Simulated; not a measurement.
# Density of states of Al

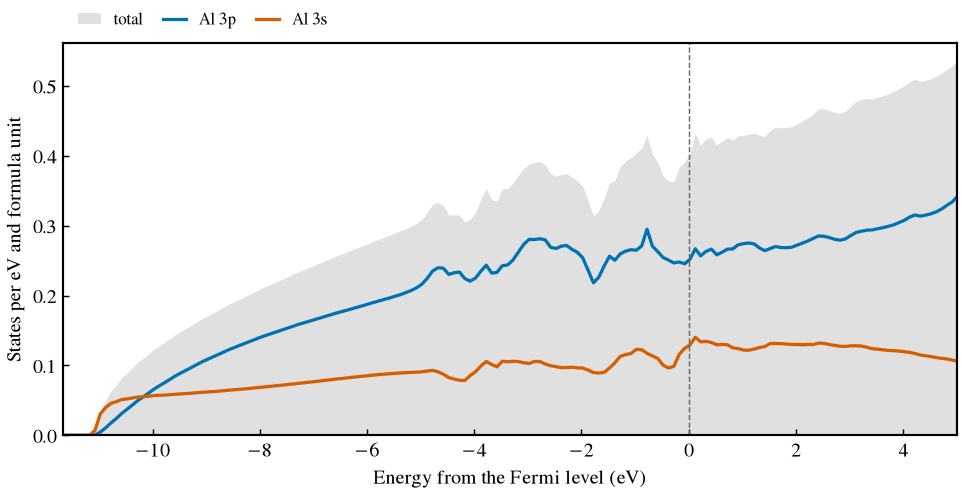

Aluminum (Al), cubic, space group Fm3̄m (No. 225), a = 4.050 Å. Computed with PBEsol (a plane-wave cutoff of 420 eV and 16 × 16 × 16 k-points); the density of states was taken on 24 × 24 × 24 k-points. Zero is the Fermi level.

At the Fermi level the density of states is 0.40 states per eV and formula unit, mostly Al 3p (63 %) with Al 3s (32 %). From the Fermi level filled states run without a break down to −11.1 eV; the lowest 1 eV of this range is a mix of Al 3s (60 %) and Al 3p (40 %).

Cost of the run (SCF, fields at the nuclei and DOS, PBEsol, Al, 1 atom, k-mesh 16×16×16, cutoff 420 eV, dense mesh 24×24×24): 2 s of wall time on 2 threads of Arm Neoverse V2, shared host.
